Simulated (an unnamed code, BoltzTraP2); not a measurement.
# Band extrema and thermoelectric coefficients of AlGaN2

Aim: where do the bands of AlGaN2 have their extrema, how heavy are electrons and holes, and what Seebeck coefficient follows?

Program: the unnamed code. Level of theory: DFT LDA, scalar-relativistic, plane waves, PAW. Results are calculated unless marked as measured.

### Step 1. Starting point

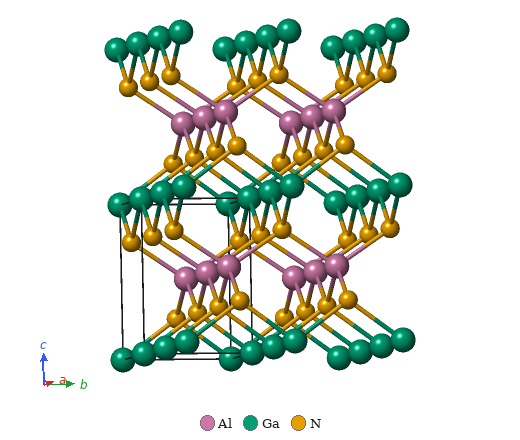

The cell as given, slightly off an axis (aluminium pink, gallium teal, nitrogen orange). 3×2×2 cells are drawn. Some periodic images of atoms are drawn too.

Structure file:

```cif
data_structure
_symmetry_space_group_name_H-M 'P-4m2'
_symmetry_Int_Tables_number 115
_cell_length_a 3.1409
_cell_length_b 3.1409
_cell_length_c 4.4238
_cell_angle_alpha 90.000
_cell_angle_beta 90.000
_cell_angle_gamma 90.000
_cell_volume 43.64
loop_
_atom_site_label
_atom_site_type_symbol
_atom_site_symmetry_multiplicity
_atom_site_Wyckoff_symbol
_atom_site_fract_x
_atom_site_fract_y
_atom_site_fract_z
_atom_site_occupancy
Al1 Al 1 c 0.50000 0.50000 0.50000 1
Ga1 Ga 1 a 0.00000 0.00000 0.00000 1
N1 N 2 g 0.50000 0.00000 0.73826 1
```

### Step 2. A first look on a coarse mesh

A coarse mesh with broad smearing shows cheaply whether there is a gap and how far the cell is from rest. The later settings follow from it.

Input file input.yaml:

```yaml
crystal:
  lattice:
    - [3.140877, 0.0, 0.0]
    - [0.0, 3.140877, 0.0]
    - [0.0, 0.0, 4.423838]
  atoms:
    - { symbol: Al, position: [0.5, 0.5, 0.5] }
    - { symbol: Ga, position: [0.0, 0.0, 0.0] }
    - { symbol: "N", position: [0.5, 0.0, 0.738265] }
    - { symbol: "N", position: [0.0, 0.5, 0.261735] }
kpoints:
  mp_grid: { grid: [6, 6, 4] }
hamiltonian:
  xc: lda
scf:
  occupations: { method: gaussian, width: 0.1 }
output:
  forces: true
  stress: true
  eigenvalues: true
```

On the command line:

```console
> dft run input.yaml --threads 2 --pin off --max-ram 5120MiB --backend cpu --events-out ev --progress --plain --runs-dir out
```

Numbers of over 12 decimals in the logs are rounded to 6 here.

Log:

```text
Engine: dft, aarch64-unknown-linux-gnu
Pseudopotentials: kind: paw
Pseudopotential: Al, paw, valence charge 3, recommended cutoff 420 eV (normal), Al.paw
Pseudopotential: Ga, paw, valence charge 13, recommended cutoff 420 eV (normal), Ga.paw
Pseudopotential: N, paw, valence charge 5, recommended cutoff 420 eV (normal), N.paw
Functional definition: SPW92
  exchange = slater_x
  correlation = pw_c
Crystal: 4 atoms, lattice volume = 43.642 Å³
Basis set: ecut = 420 eV, 855 PW (Γ)
Bands: 17, of which v1, the nominal top of the filled ones, is band 13 counted from 1 (12 counted from 0)
Symmetry: 8 space group operations
Space group: P-4m2 (ITA 115), of the structure as read, at distance tolerance 3.5e-5 Å
k-points: 30 of 144 (time reversal used)
Non-local potential: Al, projectors of the file, l = 0: 2, l = 1: 2, l = 2: 1
Non-local potential: Ga, projectors of the file, l = 0: 2, l = 1: 2, l = 2: 3, l = 3: 1
Non-local potential: N, projectors of the file, l = 0: 2, l = 1: 2, l = 2: 1
PAW form: soft (Blöchl's): semilocal exchange-correlation on the pseudo side does not see the compensation charge
PAW frozen core: Al, regenerated for the run's functional, and the local potential with it (the file was generated under x = pbe(κ = 0.804, μ = 0.219515), c = pbe(β = 0.066725))
PAW frozen core: Ga, regenerated for the run's functional, and the local potential with it (the file was generated under x = pbe(κ = 0.804, μ = 0.219515), c = pbe(β = 0.066725))
PAW frozen core: N, regenerated for the run's functional, and the local potential with it (the file was generated under x = pbe(κ = 0.804, μ = 0.219515), c = pbe(β = 0.066725))
PAW one-centre angular grid: Al, 110 points (default); XC on 64 Gauss nodes
PAW one-centre angular grid: Ga, 590 points (default); XC on 64 Gauss nodes
PAW one-centre angular grid: N, 110 points (default); XC on 64 Gauss nodes
Initial density: superposition of atomic densities (neutral atoms: chi_scale 0, normalization atom), corrected by the library's trained network
Initial wavefunctions: pseudopotential atomic-orbital guess
Functional: x = slater, c = lda
SCF iter   1: F=—  HF=-4971.887826 eV  |F-HF|=—  |Δ(HF+E_count)|=         —  Δρ=1.13e-2  dr2=5.64e-2  ethr=1.77e-3  ⟨swp⟩=5.2  Hψ=2443  notcnv=0
preconditioner: auto → none  [insulator: Δε(μ)=2.767 eV  Ē_g=15.529 eV  σ=0.100 eV  W_gap=1.00  n_scr=14 (ndim 8)  ℏωp=28.7 eV  f_vac=0.000  D(μ)=0.00/eV (n_scr^D=0)  ε∞_Penn≈4.4]
SCF iter   2: F=—  HF=-4971.871927 eV  |F-HF|=—  |Δ(HF+E_count)|=   1.59e-2  Δρ=2.95e-3  dr2=2.47e-3  ethr=2.17e-4  ⟨swp⟩=1.9  Hψ=934  notcnv=0
SCF iter   3: F=—  HF=-4971.871103 eV  |F-HF|=—  |Δ(HF+E_count)|=   8.24e-4  Δρ=1.12e-3  dr2=1.87e-4  ethr=9.50e-6  ⟨swp⟩=2.5  Hψ=757  notcnv=0
SCF iter   4: F=—  HF=-4971.871049 eV  |F-HF|=—  |Δ(HF+E_count)|=   5.48e-5  Δρ=2.05e-4  dr2=1.85e-5  ethr=7.18e-7  ⟨swp⟩=2.6  Hψ=865  notcnv=0
SCF iter   5: F=—  HF=-4971.871029 eV  |F-HF|=—  |Δ(HF+E_count)|=   2.00e-5  Δρ=3.39e-5  dr2=2.95e-7  ethr=7.10e-8  ⟨swp⟩=2.0  Hψ=892  notcnv=0
SCF iter   6: F=-4971.871029 eV  HF=-4971.871029 eV  |F-HF|=1.06e-8  |Δ(HF+E_count)|=   3.54e-8  Δρ=4.77e-6  dr2=1.45e-8  ethr=3.85e-10  ⟨swp⟩=5.0  Hψ=2326  notcnv=0
SCF 1 converged in 6 iterations: F = -4971.871029 eV  dr2 = 1.45e-8
  greatest PAW one-centre occupation: 0.996 electrons in one spin orbital (limit 2), on the Ga atom at site 1 (counted from 0), in its partial waves of l = 2
SCF converged after 6 iterations
Free energy (F): -4971.871029 eV
Harris-Foulkes:  -4971.871029 eV  (|F-HF|=1.06e-8)
Internal energy: -4971.871029 eV  (E = F + TS)
E sigma→0 (E₀):  -4971.871029 eV
Fermi energy:    9.511578 eV
--- Per-component energies (eV) ---
  E_band       = -7.587251
  E_kinetic    = 405.323396
  E_local      = -2469.839197  (includes V_loc(G=0)·N_el)
  E_nonlocal   = 535.033220
  E_hartree    = 1114.513482
  E_xc         = -228.213939
  E_vxc        = -241.512680  (∫ρ·V_xc dr)
  E_paw        = -2597.022917  (= ΣΔE_a)
  E_vpaw       = -465.622108  (= ΣTr[D̂ρ^β])
  E_aug_tail   = 0.000103  (compensation charges beyond the density's cutoff)
  E_ewald      = -1733.609462
  E_core_change = 1.944285  (= ΣΔE_core)
  E_smearing   = -0.000000  (= −TS)
  E_closure    = 0.000000  (closes the sum)
  Σ components = -4971.871029   (vs F -4971.871029, Δ=0.00e0)
--- Forces (eV/Å), atoms counted from 1 ---
  atom   1  Al    -0.00000000     0.00000000     0.00000000
  atom   2  Ga    -0.00000000     0.00000000     0.00000000
  atom   3  N      0.00000000     0.00000000     0.19552304
  atom   4  N      0.00000000     0.00000000    -0.19552304
  max |Σ_I F_I| component: 5.55e-17 eV/Å
--- Stress (GPa, compression-positive) ---
       -4.897850       0.000000      -0.000000
        0.000000      -4.897850       0.000000
       -0.000000       0.000000      -5.143325
  P = ⅓ Tr σ = -4.9797 GPa (-49.797 kbar)
--- Band table (eV; the first three rows and the last of 30) ---
  k-point 0: bands = [... 9 lower, 5.7428, 7.8419, 8.0825, 8.0825, 10.9382, 11.5974, 15.5329, 19.1591]
  k-point 1: bands = [... 9 lower, 6.0119, 6.7657, 7.6959, 7.6959, 11.9488, 12.4946, 15.8326, 18.1027]
  k-point 2: bands = [... 9 lower, 6.5211, 6.5211, 7.0746, 7.0746, 13.2751, 13.4210, 15.8602, 17.1576]
  k-point 29: bands = [... 9 lower, 4.0803, 4.8222, 4.8376, 4.8376, 14.1935, 14.1935, 16.7298, 18.7828]
```

Run time: 0.99 s. Hardware: 2 threads of Arm Neoverse V2, shared host; peak memory 0.3 GiB; 1.8 s of CPU time.

A gap read on the k-mesh alone can miss the band edges.

Numbers from this step:

* free energy: -4971.8710 eV
* pressure: -4.980 GPa
* energy per atom: -1242.9678 eV
* volume per atom: 10.91 Å³
* VBM k: 0, 0, 0
* CBM k: 0, 0, 0
* gap on the ground-state mesh: 2.856 eV
* direct gap on the ground-state mesh: 2.856 eV

Force by atom:

```csv
atom,x (eV/Å),y (eV/Å),z (eV/Å),size
Al1,0.000,0.000,0.000,0.000
Ga2,0.000,0.000,0.000,0.000
N3,0.000,0.000,0.196,0.196
N4,0.000,0.000,-0.196,0.196
```

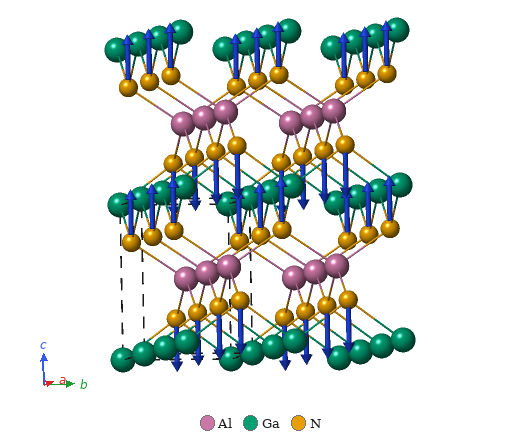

Force as arrows, the longest 0.196 eV/Å. 3×2×2 cells are drawn. Some periodic images of atoms are drawn too.

The cell starts stretched (-5.0 GPa), and the mesh shows a gap of 2.86 eV.

### Step 3. Relaxation

Band edges move by tens of meV for each per cent of volume, so cell and ions are relaxed before anything is read from the bands.

input.yaml, the sections that differ from step 2:

```yaml
kpoints:
  mp_grid: { grid: [8, 8, 6] }
scf:
  occupations: { method: gaussian, width: 0.02 }
relax:
  adjacent_minimum: "off"
  f_tol: 0.005
  max_steps: 80
  cell: { stress_tol: 0.05 }
# crystal, hamiltonian, output: as in step 2
```

Log:

```text
[...]
Crystal: 4 atoms, lattice volume = 43.642 Å³
Basis set: ecut = 420 eV, 855 PW (Γ)
Bands: 17, of which v1, the nominal top of the filled ones, is band 13 counted from 1 (12 counted from 0)
Symmetry: 8 space group operations
[...]
k-points: 60 of 384 (time reversal used)
[...]
SCF iter   1: F=—  HF=-4971.889880 eV  |F-HF|=—  |Δ(HF+E_count)|=         —  Δρ=1.14e-2  dr2=5.72e-2  ethr=1.77e-3  ⟨swp⟩=5.9  Hψ=5237  notcnv=0
[...]
SCF iter   6: F=-4971.872857 eV  HF=-4971.872857 eV  |F-HF|=1.11e-8  |Δ(HF+E_count)|=   3.12e-8  Δρ=4.79e-6  dr2=1.51e-8  ethr=3.85e-10  ⟨swp⟩=5.0  Hψ=4574  notcnv=0
SCF 1 converged in 6 iterations: F = -4971.872857 eV  dr2 = 1.51e-8
[...]
relax step   1: F+E_penalty+E_count = -4971.87285672 eV  Δ(F+E_penalty+E_count) = +0.000e0 eV  max|allowed force component| = 1.966e-1 eV/Å  Δτ_max = 0.0000 Å  P = -4.971 GPa  Ω = 43.642 Å³  (6 SCF iters, dr2 threshold 1.00e-7 eV, accepted)
Crystal: 4 atoms, lattice volume = 43.026 Å³
[...]
iter 1 solved again at ethr=1.89e-5 eV; its pass at ethr=3.10e-3 eV (dr2=4.91e-3 eV) is discarded
[...]
SCF iter   6: F=-4971.890566 eV  HF=-4971.890566 eV  |F-HF|=4.46e-10  |Δ(HF+E_count)|=   3.41e-9  Δρ=2.95e-6  dr2=1.85e-9  ethr=9.81e-11  ⟨swp⟩=1.4  Hψ=3470  notcnv=0
SCF 2 converged in 6 iterations: F = -4971.890566 eV  dr2 = 1.85e-9
relax step   2: F+E_penalty+E_count = -4971.89056568 eV  Δ(F+E_penalty+E_count) = -1.771e-2 eV  max|allowed force component| = 7.148e-2 eV/Å  Δτ_max = 0.0051 Å  P = -2.174 GPa  Ω = 43.026 Å³  energy of the carried Pulay correction = +2.521e-3 eV  (6 SCF iters, dr2 threshold 4.00e-7 eV, accepted)
Crystal: 4 atoms, lattice volume = 42.562 Å³
Basis set: ecut = 420 eV, 847 PW (Γ)
[...]
SCF iter   6: F=-4971.895755 eV  HF=-4971.895755 eV  |F-HF|=3.02e-10  |Δ(HF+E_count)|=   2.17e-9  Δρ=2.21e-6  dr2=1.05e-9  ethr=5.92e-11  ⟨swp⟩=1.6  Hψ=3333  notcnv=0
SCF 3 converged in 6 iterations: F = -4971.895755 eV  dr2 = 1.05e-9
relax step   3: F+E_penalty+E_count = -4971.89575453 eV  Δ(F+E_penalty+E_count) = -5.189e-3 eV  max|allowed force component| = 7.437e-3 eV/Å  Δτ_max = 0.0031 Å  P = +0.078 GPa  Ω = 42.562 Å³  energy of the carried Pulay correction = +4.445e-3 eV  (6 SCF iters, dr2 threshold 4.00e-7 eV, accepted)
[...]
relax step   4: F+E_penalty+E_count = -4971.89569359 eV  Δ(F+E_penalty+E_count) = +6.094e-5 eV  max|allowed force component| = 4.848e-4 eV/Å  Δτ_max = 0.0003 Å  P = -0.003 GPa  Ω = 42.578 Å³  energy of the carried Pulay correction = +4.378e-3 eV  (6 SCF iters, dr2 threshold 2.41e-8 eV, accepted)
[...]
relax step   5: F+E_penalty+E_count = -4971.89178237 eV  Δ(F+E_penalty+E_count) = +3.911e-3 eV  max|allowed force component| = 1.070e-3 eV/Å  Δτ_max = 0.0000 Å  P = -0.141 GPa  Ω = 42.578 Å³  stress off target by 1.47e-1 GPa  SCF on the basis re-selected at this cell (its energy is not comparable with the rows above)  (6 SCF iters)
[...]
relax step   6: F+E_penalty+E_count = -4971.89191156 eV  Δ(F+E_penalty+E_count) = -1.292e-4 eV  max|allowed force component| = 5.535e-4 eV/Å  Δτ_max = 0.0000 Å  P = -0.004 GPa  Ω = 42.550 Å³  energy of the carried Pulay correction = +1.164e-4 eV  (6 SCF iters, dr2 threshold 5.37e-8 eV, accepted)
[...]
SCF iter   7: F=-4971.891800 eV  HF=-4971.891800 eV  |F-HF|=1.82e-12  |Δ(HF+E_count)|=  9.09e-13  Δρ=1.33e-9  dr2=4.20e-16  ethr=1.00e-12  ⟨swp⟩=1.1  Hψ=2283  notcnv=0
SCF 7 converged in 7 iterations: F = -4971.891800 eV  dr2 = 4.20e-16
relax step   7: F+E_penalty+E_count = -4971.89180028 eV  Δ(F+E_penalty+E_count) = +1.113e-4 eV  max|allowed force component| = 6.058e-4 eV/Å  Δτ_max = 0.0000 Å  P = -0.006 GPa  Ω = 42.550 Å³  stress off target by 9.35e-3 GPa  SCF on the basis re-selected at this cell (its energy is not comparable with the rows above)  (7 SCF iters)
[...]
SCF converged after 7 iterations
Free energy (F): -4971.891800 eV
[...]
Internal energy: -4971.891800 eV  (E = F + TS)
E sigma→0 (E₀):  -4971.891800 eV
Fermi energy:    9.945068 eV
[...]
--- Forces (eV/Å), atoms counted from 1 ---
  atom   1  Al     0.00000000    -0.00000000     0.00000000
  atom   2  Ga     0.00000000     0.00000000     0.00000000
  atom   3  N     -0.00000000     0.00000000    -0.00060578
  atom   4  N     -0.00000000     0.00000000     0.00060578
  max |Σ_I F_I| component: 1.80e-16 eV/Å
--- Stress (GPa, compression-positive) ---
       -0.005071       0.000000       0.000000
        0.000000      -0.005071       0.000000
        0.000000       0.000000      -0.009351
  P = ⅓ Tr σ = -0.0065 GPa (-0.065 kbar)
--- Band table (eV; the first three rows and the last of 60) ---
  k-point 0: bands = [... 9 lower, 6.0135, 8.1942, 8.4176, 8.4176, 11.4724, 11.9226, 15.9999, 19.7157]
  k-point 1: bands = [... 9 lower, 6.1392, 7.6324, 8.2320, 8.2320, 11.9296, 12.4306, 16.1529, 19.2114]
  k-point 2: bands = [... 9 lower, 6.4813, 6.5822, 7.7723, 7.7723, 12.9298, 13.4255, 16.4845, 18.0718]
  k-point 59: bands = [... 9 lower, 4.3024, 5.0705, 5.0752, 5.0752, 14.5846, 14.5846, 17.4372, 19.3172]
--- Relaxed structure (5 steps of the walk, 5 accepted, 2 SCFs on fresh bases) ---
  F+E_penalty+E_count = -4971.89180028 eV   max|allowed force component| = 6.058e-4 eV/Å   (the final SCF, on the basis selected at the relaxed cell)
  cell:  # Å, volume = 42.5500 Å³
    - [3.115286, 0, 0]
    - [0, 3.115286, 0.0]
    - [0, 0.0, 4.384330]
  atoms:
    - { symbol: Al, position: [0.5, 0.5, 0.5] }
    - { symbol: Ga, position: [0, 0, 0.0] }
    - { symbol: N, position: [0.5, 0, 0.740051] }
    - { symbol: N, position: [0, 0.5, 0.259949] }
```

Run time: 14 s. Hardware: 2 threads; peak memory 0.36 GiB; 27 s of CPU time.

The steps of the relaxation:

```csv
step,energy less that of the first step (eV),largest force component (eV/Å),pressure (GPa),volume (Å³)
1,0.0000,0.1966,-4.97,43.64
2,-0.0177,0.0715,-2.17,43.03
3,-0.0229,0.0074,0.08,42.56
4,-0.0228,0.0005,0.00,42.58
5*,-0.0189,0.0011,-0.14,42.58
6,-0.0191,0.0006,0.00,42.55
7*,-0.0189,0.0006,-0.01,42.55
```

Relaxation steps marked * repeat the geometry before them on a plane-wave basis chosen anew for their cell, so energy and pressure can jump there.

The run keeps the 8 symmetry operations that it works with, so distortions that break them were not tested.

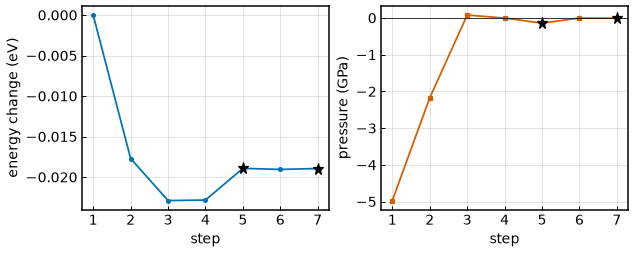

Energy and pressure along the relaxation. Stars mark steps on a basis chosen anew.

```csv
"conventional cell, symmetrised",before,after,change
a (Å),3.141,3.115,-0.8 %
b (Å),3.141,3.115,-0.8 %
c (Å),4.424,4.384,-0.9 %
volume (Å³/atom),10.91,10.64,-2.5 %
```

The relaxed structure:

```cif
data_structure
_symmetry_space_group_name_H-M 'P 1'
_symmetry_Int_Tables_number 1
_cell_length_a 3.1153
_cell_length_b 3.1153
_cell_length_c 4.3843
_cell_angle_alpha 90.000
_cell_angle_beta 90.000
_cell_angle_gamma 90.000
_cell_volume 42.55
loop_
_atom_site_label
_atom_site_type_symbol
_atom_site_fract_x
_atom_site_fract_y
_atom_site_fract_z
_atom_site_occupancy
Al1 Al 0.50000 0.50000 0.50000 1
Ga2 Ga 0.00000 0.00000 0.00000 1
N3 N 0.50000 0.00000 0.74005 1
N4 N 0.00000 0.50000 0.25995 1
```

This step gave:

```yaml
free_energy: -4971.8918 eV
pressure: -0.006498 GPa
energy_per_atom: -1242.9730 eV
volume_per_atom: 10.64 Å³
gap_on_the_ground_state_mesh: 3.055 eV
direct_gap_on_the_ground_state_mesh: 3.055 eV
```

The relaxation ends with a largest force component of 6.1e-4 eV/Å and a pressure of -0.01 GPa.

### Step 4. Tighter thresholds

The runs that follow take small differences, which need a base closer to rest than an ordinary relaxation gives.

input.yaml, the sections that differ from step 3:

```yaml
crystal:
  lattice:
    - [3.1152864404, 0.0, 0.0]
    - [0.0, 3.1152864404, 0.0]
    - [0.0, 0.0, 4.3843303939]
  atoms:
    - { symbol: Al, position: [0.5, 0.5, 0.5] }
    - { symbol: Ga, position: [0.0, 0.0, 0.0] }
    - { symbol: "N", position: [0.5, 0.0, 0.740051333] }
    - { symbol: "N", position: [0.0, 0.5, 0.259948667] }
scf:
  occupations: { method: fixed }
relax:
  adjacent_minimum: "off"
  f_tol: 0.001
  max_steps: 60
  cell: { stress_tol: 0.01 }
# kpoints, hamiltonian, output: as in step 3
```

Log:

```text
[...]
Crystal: 4 atoms, lattice volume = 42.550 Å³
Basis set: ecut = 420 eV, 847 PW (Γ)
Bands: 17, of which v1, the nominal top of the filled ones, is band 13 counted from 1 (12 counted from 0)
Symmetry: 8 space group operations
[...]
k-points: 60 of 384 (time reversal used)
[...]
--- Relaxed structure (1 steps of the walk, 1 accepted, 1 SCFs on fresh bases) ---
[...]
cell:  # Å, volume = 42.5500 Å³
    - [3.1152864404, 0.0, 0.0]
    - [0.0, 3.1152864404, 0.0]
    - [0.0, 0.0, 4.3843303939]
  atoms:
    - { symbol: Al, position: [0.5, 0.5, 0.5] }
    - { symbol: Ga, position: [0.0, 0.0, 0.0] }
    - { symbol: N, position: [0.5, 0.0, 0.740051333] }
    - { symbol: N, position: [0.0, 0.5, 0.259949] }
[key lines of the parts left out:]
SCF converged after 6 iterations
Free energy (F): -4971.891800 eV
Fermi energy:    8.417615 eV
P = ⅓ Tr σ = -0.0065 GPa (-0.065 kbar)
```

It took 4.2 s on 2 threads; peak memory 0.35 GiB; 8.1 s of CPU time.

Little changed from the start: no atom moved by 0.005 Å and no cell edge by 0.1 %.

Numbers from this step:

| Property | Result |
| --- | --- |
| pressure | -0.006500 GPa |

(Part 1 of 3 ends here.)

[Launcher and loader lines and one remark on files are left out of these logs.]

[Logs are printed without paths, hosts, clocks, repeated set-up lines and the standing remarks that a program may print on its own settings, such as how far it seeks lower states.]

[Hosts, paths, dates, database ids (printed as entryN), source tags and the programs' standing remarks are cut or masked in the printed files.]
